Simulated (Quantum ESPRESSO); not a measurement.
**Ir: single-point calculation (part 1 of 3)**

System: Ir (P-1, 2 atoms in the cell).
Method: Kohn-Sham DFT of a periodic cell, PBE, SSSP 1.3 efficiency PBE, no spin polarisation (Quantum ESPRESSO 7.5).

The structure derives from a Materials Project entry.

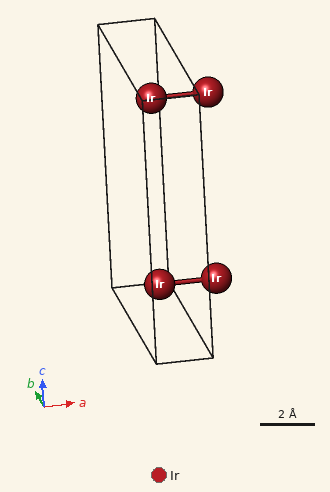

Fig. 1: The structure (ball-and-stick view of the cell of the calculation, set on other vectors, repeated 2 × 1 × 1, seen at an oblique angle). An atom can appear more than once, as a periodic image. Near neighbours in the periodic cell (some may lie outside the picture): Ir has 2 Ir at 2.17 Å.

## The input
```
&CONTROL
  calculation = 'scf'
  prefix = 'pwscf'
  outdir = './tmp'
  pseudo_dir = './pseudo'
  tprnfor = .true.
  tstress = .true.
  disk_io = 'low'
/
&SYSTEM
  ibrav = 0
  nat = 2
  ntyp = 1
  ecutwfc = 55
  ecutrho = 440
  nbnd = 22
  occupations = 'smearing'
  smearing = 'fd'
  degauss = 0.00367493
/
&ELECTRONS
  conv_thr = 4d-10
  electron_maxstep = 120
  mixing_beta = 0.5
/
ATOMIC_SPECIES
Ir   192.2170 Ir_pbe_v1.2.uspp.F.UPF
CELL_PARAMETERS angstrom
  11.8804628900    0.8079471300   -0.8470999500
   0.1474446200    2.1630051800   -0.0425902600
  -0.4978725300   -0.1371664100    7.0054013700
ATOMIC_POSITIONS crystal
Ir     0.2502189000    0.9973968500    0.1623563000
Ir     0.7497811000    0.0026031500    0.8376437000
K_POINTS automatic
3 12 4 0 0 0
```

## File pp_density.in
```
&INPUTPP
  prefix = 'pwscf'
  outdir = './tmp'
  filplot = 'density.dat'
  plot_num = 0
/
&PLOT
  nfile = 1
  filepp(1) = 'density.dat'
  iflag = 3
  output_format = 6
  fileout = 'density.cube'
/
```

## File pp_potential.in
```
&INPUTPP
  prefix = 'pwscf'
  outdir = './tmp'
  filplot = 'potential.dat'
  plot_num = 11
/
&PLOT
  nfile = 1
  filepp(1) = 'potential.dat'
  iflag = 3
  output_format = 6
  fileout = 'potential.cube'
/
```

Command:
```bash
OMP_NUM_THREADS=1 pw.x -in pw.in > pw.out
OMP_NUM_THREADS=1 pp.x -in pp_density.in > pp_density.out
OMP_NUM_THREADS=1 pp.x -in pp_potential.in > pp_potential.out
```

## Log
```
This program is part of the open-source Quantum ESPRESSO suite
     for quantum simulation of materials; please cite
         "P. Giannozzi et al., J. Phys.:Condens. Matter 21 395502 (2009);
         "P. Giannozzi et al., J. Phys.:Condens. Matter 29 465901 (2017);
         "P. Giannozzi et al., J. Chem. Phys. 152 154105 (2020);
          URL
     in publications or presentations arising from this work. More details at

     Message from routine setup:
     using ibrav=0 with symmetry is DISCOURAGED, use correct ibrav instead

     G-vector sticks info
     --------------------
     sticks:   dense  smooth     PW     G-vecs:    dense   smooth      PW
     Sum        3207    1603    503               187493    66347   11419

     Using Slab Decomposition

     bravais-lattice index     =            0
     lattice parameter (alat)  =      22.5595  a.u.
     unit-cell volume          =    1202.8191 (a.u.)^3
     number of atoms/cell      =            2
     number of atomic types    =            1
     number of electrons       =        30.00
     number of Kohn-Sham states=           22
     kinetic-energy cutoff     =      55.0000  Ry
     charge density cutoff     =     440.0000  Ry
     scf convergence threshold =      4.0E-10
     mixing beta               =       0.5000
     number of iterations used =            8  plain     mixing
     Exchange-correlation= SLA  PW   PBE  PBE
                           (   1   4   3   4   0   0   0)

     celldm(1)=  22.559543  celldm(2)=   0.000000  celldm(3)=   0.000000
     celldm(4)=   0.000000  celldm(5)=   0.000000  celldm(6)=   0.000000

     crystal axes: (cart. coord. in units of alat)
               a(1) = (   0.995181   0.067679  -0.070958 )
               a(2) = (   0.012351   0.181187  -0.003568 )
               a(3) = (  -0.041705  -0.011490   0.586816 )

     reciprocal axes: (cart. coord. in units 2 pi/alat)
               b(1) = (  1.014497 -0.067761  0.070773 )
               b(2) = ( -0.371309  5.546101  0.082204 )
               b(3) = (  0.120417  0.025524  1.713171 )

     PseudoPot. # 1 for Ir read from file:
     Ir_pbe_v1.2.uspp.F.UPF
     Pseudo is Ultrasoft + core correction, Zval = 15.0
     Generated by new atomic code, or converted to UPF format
     Using radial grid of  983 points,  7 beta functions with:
                l(1) =   0
                l(2) =   0
                l(3) =   1
                l(4) =   1
                l(5) =   1
                l(6) =   2
                l(7) =   2
     Q(r) pseudized with  8 coefficients,  rinner =    1.400   1.400   1.400
                                                       1.400   1.400

     atomic species   valence    mass     pseudopotential
     Ir               15.00   192.21700     Ir( 1.00)

      2 Sym. Ops., with inversion, found

   Cartesian axes

     site n.     atom                  positions (alat units)
         1        Ir     tau(   1) = (   0.2545607   0.1957840   0.0739598  )
         2        Ir     tau(   2) = (   0.7112660   0.0415914   0.4383298  )

     number of k points=    74  Fermi-Dirac smearing, width (Ry)=  0.0037
                       cart. coord. in units 2pi/alat
        k(    1) = (   0.0000000   0.0000000   0.0000000), wk =   0.0138889
        k(    2) = (   0.0301041   0.0063811   0.4282927), wk =   0.0277778
        k(    3) = (  -0.0602083  -0.0127622  -0.8565854), wk =   0.0138889
        k(    4) = (  -0.0309424   0.4621751   0.0068504), wk =   0.0277778
        k(    5) = (  -0.0008383   0.4685562   0.4351431), wk =   0.0277778
        k(    6) = (  -0.0911507   0.4494128  -0.8497351), wk =   0.0277778
        k(    7) = (  -0.0610465   0.4557939  -0.4214424), wk =   0.0277778
        k(    8) = (  -0.0618848   0.9243501   0.0137007), wk =   0.0277778
        k(    9) = (  -0.0317807   0.9307313   0.4419934), wk =   0.0277778
        k(   10) = (  -0.1220931   0.9115879  -0.8428847), wk =   0.0277778
        k(   11) = (  -0.0919889   0.9179690  -0.4145920), wk =   0.0277778
        k(   12) = (  -0.0928272   1.3865252   0.0205511), wk =   0.0277778
        k(   13) = (  -0.0627231   1.3929063   0.4488438), wk =   0.0277778
        k(   14) = (  -0.1530355   1.3737630  -0.8360343), wk =   0.0277778
        k(   15) = (  -0.1229314   1.3801441  -0.4077416), wk =   0.0277778
        k(   16) = (  -0.1237696   1.8487003   0.0274014), wk =   0.0277778
        k(   17) = (  -0.0936655   1.8550814   0.4556942), wk =   0.0277778
        k(   18) = (  -0.1839779   1.8359380  -0.8291840), wk =   0.0277778
        k(   19) = (  -0.1538738   1.8423192  -0.4008913), wk =   0.0277778
        k(   20) = (  -0.1547120   2.3108754   0.0342518), wk =   0.0277778
        k(   21) = (  -0.1246079   2.3172565   0.4625445), wk =   0.0277778
        k(   22) = (  -0.2149203   2.2981131  -0.8223336), wk =   0.0277778
        k(   23) = (  -0.1848162   2.3044942  -0.3940409), wk =   0.0277778
        k(   24) = (   0.1856544  -2.7730504  -0.0411022), wk =   0.0138889
        k(   25) = (   0.2157586  -2.7666693   0.3871906), wk =   0.0277778
        k(   26) = (   0.1254461  -2.7858127  -0.8976876), wk =   0.0138889
        k(   27) = (   0.3381657  -0.0225871   0.0235911), wk =   0.0277778
        k(   28) = (   0.3682699  -0.0162060   0.4518838), wk =   0.0277778
        k(   29) = (   0.2779574  -0.0353493  -0.8329943), wk =   0.0277778
        k(   30) = (   0.3080616  -0.0289682  -0.4047016), wk =   0.0277778
        k(   31) = (   0.3072233   0.4395880   0.0304415), wk =   0.0277778
        k(   32) = (   0.3373275   0.4459691   0.4587342), wk =   0.0277778
        k(   33) = (   0.2470150   0.4268257  -0.8261440), wk =   0.0277778
        k(   34) = (   0.2771192   0.4332069  -0.3978512), wk =   0.0277778
        k(   35) = (   0.2762809   0.9017631   0.0372918), wk =   0.0277778
        k(   36) = (   0.3063851   0.9081442   0.4655846), wk =   0.0277778
        k(   37) = (   0.2160726   0.8890008  -0.8192936), wk =   0.0277778
        k(   38) = (   0.2461768   0.8953819  -0.3910009), wk =   0.0277778
        k(   39) = (   0.2453385   1.3639381   0.0441422), wk =   0.0277778
        k(   40) = (   0.2754426   1.3703193   0.4724349), wk =   0.0277778
        k(   41) = (   0.1851302   1.3511759  -0.8124432), wk =   0.0277778
        k(   42) = (   0.2152344   1.3575570  -0.3841505), wk =   0.0277778
        k(   43) = (   0.2143961   1.8261132   0.0509926), wk =   0.0277778
        k(   44) = (   0.2445002   1.8324943   0.4792853), wk =   0.0277778
        k(   45) = (   0.1541878   1.8133510  -0.8055929), wk =   0.0277778
        k(   46) = (   0.1842920   1.8197321  -0.3773002), wk =   0.0277778
        k(   47) = (   0.1834537   2.2882883   0.0578429), wk =   0.0277778
        k(   48) = (   0.2135578   2.2946694   0.4861356), wk =   0.0277778
        k(   49) = (   0.1232454   2.2755260  -0.7987425), wk =   0.0277778
        k(   50) = (   0.1533496   2.2819072  -0.3704498), wk =   0.0277778
        k(   51) = (   0.5238201  -2.7956375  -0.0175110), wk =   0.0277778
        k(   52) = (   0.5539243  -2.7892564   0.4107817), wk =   0.0277778
        k(   53) = (   0.4636119  -2.8083998  -0.8740965), wk =   0.0277778
        k(   54) = (   0.4937160  -2.8020186  -0.4458038), wk =   0.0277778
        k(   55) = (   0.4928777  -2.3334624  -0.0106607), wk =   0.0277778
        k(   56) = (   0.5229819  -2.3270813   0.4176320), wk =   0.0277778
        k(   57) = (   0.4326695  -2.3462247  -0.8672461), wk =   0.0277778
        k(   58) = (   0.4627736  -2.3398436  -0.4389534), wk =   0.0277778
        k(   59) = (   0.4619353  -1.8712874  -0.0038103), wk =   0.0277778
        k(   60) = (   0.4920395  -1.8649062   0.4244824), wk =   0.0277778
        k(   61) = (   0.4017271  -1.8840496  -0.8603958), wk =   0.0277778
        k(   62) = (   0.4318312  -1.8776685  -0.4321030), wk =   0.0277778
        k(   63) = (   0.4309929  -1.4091123   0.0030400), wk =   0.0277778
        k(   64) = (   0.4610971  -1.4027312   0.4313328), wk =   0.0277778
        k(   65) = (   0.3707847  -1.4218745  -0.8535454), wk =   0.0277778
        k(   66) = (   0.4008888  -1.4154934  -0.4252527), wk =   0.0277778
        k(   67) = (   0.4000505  -0.9469372   0.0098904), wk =   0.0277778
        k(   68) = (   0.4301547  -0.9405561   0.4381831), wk =   0.0277778
        k(   69) = (   0.3398422  -0.9596995  -0.8466950), wk =   0.0277778
        k(   70) = (   0.3699464  -0.9533183  -0.4184023), wk =   0.0277778
        k(   71) = (   0.3691081  -0.4847621   0.0167408), wk =   0.0277778
        k(   72) = (   0.3992123  -0.4783810   0.4450335), wk =   0.0277778
        k(   73) = (   0.3088998  -0.4975244  -0.8398447), wk =   0.0277778
        k(   74) = (   0.3390040  -0.4911433  -0.4115520), wk =   0.0277778

     Dense  grid:   187493 G-vectors     FFT dimensions: ( 160,  27,  90)

     Smooth grid:    66347 G-vectors     FFT dimensions: ( 108,  20,  64)

     Initial potential from superposition of free atoms

     starting charge      28.9999, renormalised to      30.0000

     negative rho (up, down):  7.497E-01 0.000E+00
     Starting wfcs are   24 randomized atomic wfcs

     Self-consistent Calculation

     iteration #  1     ecut=    55.00 Ry     beta= 0.50
     Davidson diagonalization with overlap
     ethr =  1.00E-02,  avg # of iterations =  4.0

     negative rho (up, down):  6.255E-01 0.000E+00

     total energy              =    -360.98274845 Ry
     estimated scf accuracy    <       4.47775327 Ry

     iteration #  2     ecut=    55.00 Ry     beta= 0.50
     Davidson diagonalization with overlap
     ethr =  1.00E-02,  avg # of iterations =  2.3

     negative rho (up, down):  6.628E-01 0.000E+00

     total energy              =    -362.78947731 Ry
     estimated scf accuracy    <       1.82857530 Ry

     iteration #  3     ecut=    55.00 Ry     beta= 0.50
     Davidson diagonalization with overlap
     ethr =  6.10E-03,  avg # of iterations =  1.7

     negative rho (up, down):  6.594E-01 0.000E+00

     total energy              =    -362.99034533 Ry
     estimated scf accuracy    <       0.08971684 Ry

     iteration #  4     ecut=    55.00 Ry     beta= 0.50
     Davidson diagonalization with overlap
     ethr =  2.99E-04,  avg # of iterations =  1.8

     negative rho (up, down):  6.510E-01 0.000E+00

     total energy              =    -362.97947865 Ry
     estimated scf accuracy    <       0.04844517 Ry

     iteration #  5     ecut=    55.00 Ry     beta= 0.50
     Davidson diagonalization with overlap
     ethr =  1.61E-04,  avg # of iterations =  1.9

     negative rho (up, down):  6.425E-01 0.000E+00

     total energy              =    -362.97442108 Ry
     estimated scf accuracy    <       0.01442907 Ry

     iteration #  6     ecut=    55.00 Ry     beta= 0.50
     Davidson diagonalization with overlap
     ethr =  4.81E-05,  avg # of iterations =  2.9

     negative rho (up, down):  6.421E-01 0.000E+00

     total energy              =    -362.97669262 Ry
     estimated scf accuracy    <       0.00013508 Ry

     iteration #  7     ecut=    55.00 Ry     beta= 0.50
     Davidson diagonalization with overlap
     ethr =  4.50E-07,  avg # of iterations =  4.1

     negative rho (up, down):  6.414E-01 0.000E+00

     total energy              =    -362.97671441 Ry
     estimated scf accuracy    <       0.00006343 Ry

     iteration #  8     ecut=    55.00 Ry     beta= 0.50
     Davidson diagonalization with overlap
     ethr =  2.11E-07,  avg # of iterations =  2.0

     negative rho (up, down):  6.410E-01 0.000E+00

     total energy              =    -362.97669448 Ry
     estimated scf accuracy    <       0.00008018 Ry

     iteration #  9     ecut=    55.00 Ry     beta= 0.50
     Davidson diagonalization with overlap
     ethr =  2.11E-07,  avg # of iterations =  2.0

     negative rho (up, down):  6.409E-01 0.000E+00

     total energy              =    -362.97670975 Ry
     estimated scf accuracy    <       0.00000091 Ry

     iteration # 10     ecut=    55.00 Ry     beta= 0.50
     Davidson diagonalization with overlap
     ethr =  3.05E-09,  avg # of iterations =  3.2

     negative rho (up, down):  6.409E-01 0.000E+00

     total energy              =    -362.97670983 Ry
     estimated scf accuracy    <       0.00000016 Ry

     iteration # 11     ecut=    55.00 Ry     beta= 0.50
     Davidson diagonalization with overlap
     ethr =  5.30E-10,  avg # of iterations =  2.5

     negative rho (up, down):  6.409E-01 0.000E+00

     total energy              =    -362.97670987 Ry
     estimated scf accuracy    <       0.00000002 Ry

     iteration # 12     ecut=    55.00 Ry     beta= 0.50
     Davidson diagonalization with overlap
     ethr =  7.95E-11,  avg # of iterations =  1.7

     negative rho (up, down):  6.409E-01 0.000E+00

     total energy              =    -362.97670987 Ry
     estimated scf accuracy    <          4.8E-09 Ry

     iteration # 13     ecut=    55.00 Ry     beta= 0.50
     Davidson diagonalization with overlap
     ethr =  1.59E-11,  avg # of iterations =  2.4

     negative rho (up, down):  6.409E-01 0.000E+00

     End of self-consistent calculation

          k = 0.0000 0.0000 0.0000 (  8267 PWs)   bands (ev):

   -49.4222 -49.4222 -49.4219 -49.4219 -48.6626 -48.6626  -9.0076  -9.0072
    -3.4157  -3.3252  -2.8907  -2.8812  -2.8809  -2.8741   1.4763   1.8964
     1.8964   1.8965   1.8965   2.1295   2.1892   2.3994

          k = 0.0301 0.0064 0.4283 (  8262 PWs)   bands (ev):

   -49.4222 -49.4222 -49.4219 -49.4219 -48.6626 -48.6626  -9.0075  -9.0072
    -3.3960  -3.3183  -2.8874  -2.8816  -2.8801  -2.8738   1.5674   1.8413
     1.8964   1.8964   1.8965   1.8966   1.9375   2.3254

          k =-0.0602-0.0128-0.8566 (  8272 PWs)   bands (ev):

   -49.4222 -49.4222 -49.4219 -49.4219 -48.6626 -48.6626  -9.0075  -9.0071
    -3.3744  -3.3133  -2.8837  -2.8835  -2.8800  -2.8711   1.6115   1.6685
     1.7618   1.8963   1.8964   1.8965   1.8965   2.2185

          k =-0.0309 0.4622 0.0069 (  8260 PWs)   bands (ev):

   -49.3959 -49.3959 -49.3956 -49.3956 -48.9086 -48.9086  -8.2679  -8.2675
    -3.2288  -3.1412  -2.7782  -2.7702  -2.7677  -2.7622   0.2662   0.3646
     0.3721   0.3991   2.5388   3.2106   3.2781   3.4781

          k =-0.0008 0.4686 0.4351 (  8278 PWs)   bands (ev):

   -49.3959 -49.3959 -49.3956 -49.3956 -48.9086 -48.9086  -8.2679  -8.2674
    -3.2097  -3.1322  -2.7751  -2.7695  -2.7682  -2.7613   0.2793   0.3345
     0.3405   0.3950   2.6195   2.8567   2.9382   3.4231

          k =-0.0912 0.4494-0.8497 (  8267 PWs)   bands (ev):

   -49.3959 -49.3959 -49.3956 -49.3956 -48.9086 -48.9086  -8.2678  -8.2674
    -3.1886  -3.1291  -2.7720  -2.7712  -2.7676  -2.7594   0.2935   0.3069
     0.3171   0.3846   2.6133   2.7281   2.8175   3.2587

          k =-0.0610 0.4558-0.4214 (  8253 PWs)   bands (ev):

   -49.3959 -49.3959 -49.3956 -49.3956 -48.9086 -48.9086  -8.2678  -8.2674
    -3.2096  -3.1362  -2.7750  -2.7707  -2.7667  -2.7625   0.2837   0.3353
     0.3485   0.3907   2.6342   2.8684   3.0069   3.3688

          k =-0.0619 0.9244 0.0137 (  8275 PWs)   bands (ev):

   -49.5557 -49.5557 -49.3235 -49.3235 -49.3233 -49.3233  -6.1781  -6.1777
    -2.6706  -2.5918  -2.4588  -2.4527  -2.4484  -2.4440  -1.5987  -1.5764
    -1.5739  -1.5654   3.3722   4.2511   4.3421   4.5444

          k =-0.0318 0.9307 0.4420 (  8260 PWs)   bands (ev):

   -49.5557 -49.5557 -49.3235 -49.3235 -49.3233 -49.3233  -6.1780  -6.1776
    -2.6531  -2.5802  -2.4558  -2.4524  -2.4491  -2.4429  -1.5972  -1.5825
    -1.5814  -1.5658   3.4570   3.7551   3.8282   4.5541

          k =-0.1221 0.9116-0.8429 (  8264 PWs)   bands (ev):

   -49.5557 -49.5557 -49.3235 -49.3235 -49.3233 -49.3232  -6.1779  -6.1776
    -2.6340  -2.5782  -2.4536  -2.4530  -2.4487  -2.4422  -1.5941  -1.5872
    -1.5866  -1.5684   3.4209   3.6085   3.7446   4.2989

          k =-0.0920 0.9180-0.4146 (  8243 PWs)   bands (ev):

   -49.5557 -49.5557 -49.3235 -49.3235 -49.3232 -49.3232  -6.1780  -6.1776
    -2.6529  -2.5879  -2.4561  -2.4532  -2.4479  -2.4449  -1.5949  -1.5817
    -1.5785  -1.5678   3.4950   3.7977   3.9870   4.4119

          k =-0.0928 1.3865 0.0206 (  8290 PWs)   bands (ev):

   -50.3881 -50.3881 -49.2234 -49.2234 -49.2232 -49.2232  -3.4455  -3.4396
    -3.4386  -3.4361  -3.1814  -3.1810  -1.9911  -1.9868  -1.9829  -1.9805
    -1.6679  -1.5963   4.5451   5.4452   5.5626   5.7187

          k =-0.0627 1.3929 0.4488 (  8288 PWs)   bands (ev):

   -50.3881 -50.3881 -49.2234 -49.2234 -49.2232 -49.2232  -3.4454  -3.4412
    -3.4405  -3.4360  -3.1813  -3.1810  -1.9899  -1.9864  -1.9824  -1.9793
    -1.6507  -1.5848   4.6008   4.8876   5.0048   5.8261

          k =-0.1530 1.3738-0.8360 (  8279 PWs)   bands (ev):

   -50.3881 -50.3880 -49.2235 -49.2234 -49.2232 -49.2232  -3.4447  -3.4422
    -3.4416  -3.4367  -3.1812  -3.1810  -1.9887  -1.9866  -1.9826  -1.9780
    -1.6327  -1.5849   4.5430   4.7516   4.9659   5.5441

          k =-0.1229 1.3801-0.4077 (  8286 PWs)   bands (ev):

   -50.3881 -50.3880 -49.2235 -49.2234 -49.2232 -49.2232  -3.4446  -3.4407
    -3.4398  -3.4369  -3.1813  -3.1810  -1.9894  -1.9869  -1.9818  -1.9808
    -1.6511  -1.5957   4.6658   5.0062   5.1810   5.6172

          k =-0.1238 1.8487 0.0274 (  8295 PWs)   bands (ev):

   -51.1697 -51.1697 -49.1219 -49.1219 -49.1216 -49.1216  -4.9378  -4.9359
    -4.9355  -4.9347  -1.4777  -1.4752  -1.4720  -1.4708  -1.1032  -1.0791
     0.9517   0.9928   6.1205   6.9093   7.0976   7.2086

          k =-0.0937 1.8551 0.4557 (  8307 PWs)   bands (ev):

   -51.1697 -51.1697 -49.1219 -49.1219 -49.1216 -49.1216  -4.9378  -4.9364
    -4.9360  -4.9346  -1.4770  -1.4751  -1.4718  -1.4698  -1.0974  -1.0741
     0.9631   1.0028   6.1305   6.3643   6.5789   7.3553

          k =-0.1840 1.8359-0.8292 (  8295 PWs)   bands (ev):

   -51.1697 -51.1697 -49.1219 -49.1219 -49.1216 -49.1216  -4.9376  -4.9367
    -4.9363  -4.9348  -1.4763  -1.4751  -1.4719  -1.4692  -1.0914  -1.0742
     0.9747   1.0023   6.0597   6.2534   6.5688   7.1074

          k =-0.1539 1.8423-0.4009 (  8301 PWs)   bands (ev):

   -51.1697 -51.1697 -49.1219 -49.1219 -49.1216 -49.1216  -4.9375  -4.9362
    -4.9358  -4.9349  -1.4768  -1.4753  -1.4716  -1.4709  -1.0974  -1.0791
     0.9626   0.9927   6.2267   6.5815   6.7039   7.1328

          k =-0.1547 2.3109 0.0343 (  8316 PWs)   bands (ev):
```

Time and hardware: the PBE single point behind this (2 atoms in its input) took 3.3 min (wall time) on one thread of Intel Xeon Platinum 8375C (Ice Lake). The host was shared, so the time is rough.
